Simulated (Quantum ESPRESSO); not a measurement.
# A series of single points on SiC

System: SiC (8 atoms in the cell).
Method: Kohn-Sham DFT of a periodic cell, PBEsol, GBRV 1.5 PBEsol, no spin polarisation (Quantum ESPRESSO 7.5).

The 7 runs differ only in the geometry, by an even scaling of the cell at fixed fractional positions. The structure derives from a Materials Project entry.

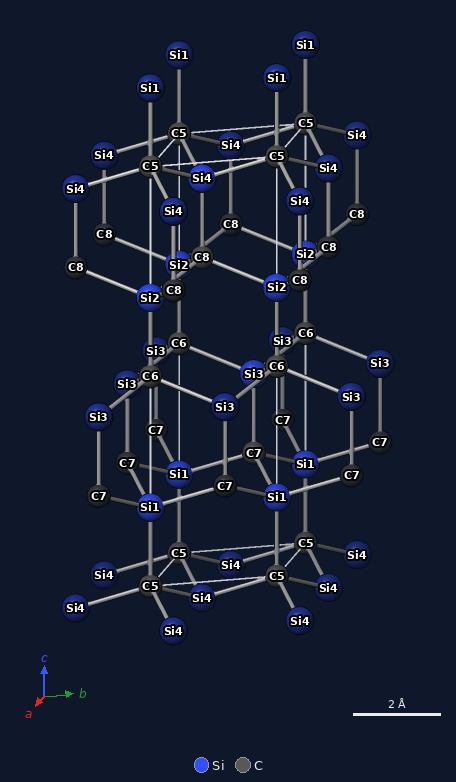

Figure 1. The structure of run 4 (ball-and-stick view of the cell of the calculation, seen slightly off an axis; neighbours outside the cell are drawn fainter; atoms are numbered from 1 in the order of the input). An atom can appear more than once, as a periodic image.

## Input of run 4
```
&CONTROL
  calculation = 'scf'
  prefix = 'pwscf'
  outdir = './tmp'
  pseudo_dir = './pseudo'
  tstress = .true.
  disk_io = 'nowf'
/
&SYSTEM
  ibrav = 0
  nat = 8
  ntyp = 2
  ecutwfc = 45
  ecutrho = 360
  nbnd = 24
  occupations = 'smearing'
  smearing = 'fd'
  degauss = 0.00367493
/
&ELECTRONS
  conv_thr = 1.6d-09
  electron_maxstep = 120
  mixing_beta = 0.5
/
ATOMIC_SPECIES
Si    28.0850 si_pbesol_v1.uspp.F.UPF
C     12.0110 c_pbesol_v1.2.uspp.F.UPF
CELL_PARAMETERS angstrom
   3.0756941497    0.0000000000    0.0000000000
  -1.5378470748    2.6636292679    0.0000000000
   0.0000000000    0.0000000000   10.0706464800
ATOMIC_POSITIONS crystal
Si     0.0000000000    0.0000000000    0.1878943800
Si     0.0000000000    0.0000000000    0.6878943800
Si     0.3333333333    0.6666666667    0.4378419800
Si     0.6666666667    0.3333333333    0.9378419800
C      0.0000000000    0.0000000000    0.0004600500
C      0.0000000000    0.0000000000    0.5004600500
C      0.3333333333    0.6666666667    0.2498025900
C      0.6666666667    0.3333333333    0.7498025900
K_POINTS automatic
10 10 3 0 0 0
```

Command:
```bash
OMP_NUM_THREADS=1 mpirun -n 2 pw.x -nk 2 -in pw.in > pw.out
```

Run 3 differs from it as follows:
```diff
-   3.0756941497    0.0000000000    0.0000000000
-  -1.5378470748    2.6636292679    0.0000000000
-   0.0000000000    0.0000000000   10.0706464800
+   3.0550512851    0.0000000000    0.0000000000
+  -1.5275256425    2.6457520228    0.0000000000
+   0.0000000000    0.0000000000   10.0030562121
```

## Results, with one run withheld

```tsv
run	volume per atom (Å³)	free energy per atom, from the lowest run given (meV)	pressure (GPa)	gap on the mesh (eV)
1	9.694	30.63	16.01	2.13
2	9.900	13.62	10.29	2.12
3	10.107	?	?	?
4	10.313	0.00	0.40	2.12
5	10.519	2.14	−3.87	2.11
6	10.726	9.53	−7.74	2.11
7	10.932	21.65	−11.25	2.10
```

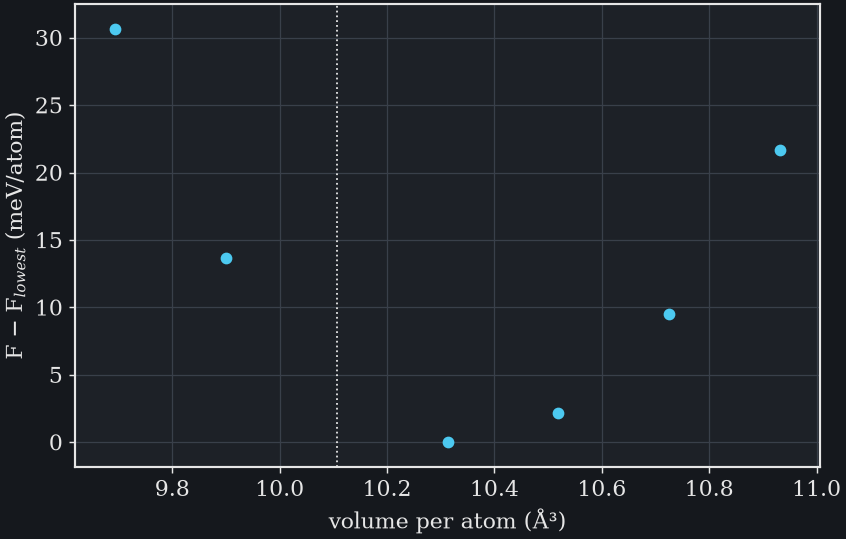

Figure 2. Free energy per atom of the runs given; the dotted line marks run 3.

What should run 3 give?

A cubic polynomial in V^(−2/3) (the Birch–Murnaghan form), fitted to the 6 runs given, misses them by at most 0.01 meV per atom. With x = V^(−2/3) − 0.21081 Å⁻², it reads F = −0.039879 + 44.896 x + 3.6243e+05 x² − 59074 x³ (meV per atom). At run 3 it gives 3.60 meV per atom, and the run itself gives 3.63. The slope of the fit gives a pressure −dF/dV of 5.19 GPa there, and the run prints 5.10 GPa. The two needn't agree exactly: the fit is approximate, and the printed stress is taken on a finite basis. The fit has its minimum at 10.336 Å³ per atom, where V d²F/dV² gives 222 GPa. Cell shape and fractional positions are held, so this is the stiffness under even scaling; the relaxed bulk modulus wasn't computed.

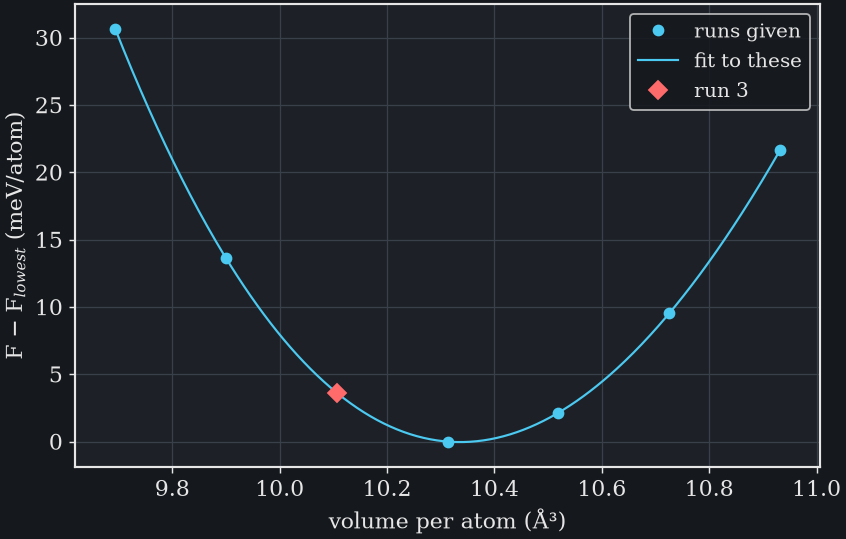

Figure 3. The fit and the withheld run.

## Some lines of the output (run 3)
```
[...]
     number of k points=    28  Fermi-Dirac smearing, width (Ry)=  0.0037
     total energy              =     -83.88509349 Ry
     total energy              =     -84.28995146 Ry
     total energy              =     -84.29245408 Ry
     total energy              =     -84.29396384 Ry
     total energy              =     -84.29417361 Ry
     total energy              =     -84.29424459 Ry
     total energy              =     -84.29426627 Ry
     total energy              =     -84.29426631 Ry
     the Fermi energy is    10.8539 ev
!    total energy              =     -84.29426652 Ry
     The total energy is F=E-TS. E is the sum of the following terms:
     Computing stress (Cartesian axis) and pressure
          total   stress  (Ry/bohr**3)                   (kbar)     P=       51.05
```

Cost: 6 timed runs behind this (PBEsol single point; inputs of 8 atoms) took 19 to 26 s of wall time each (median 25 s), on 2 MPI ranks of Arm Neoverse V1. The hosts were shared with other jobs, which can slow a run.
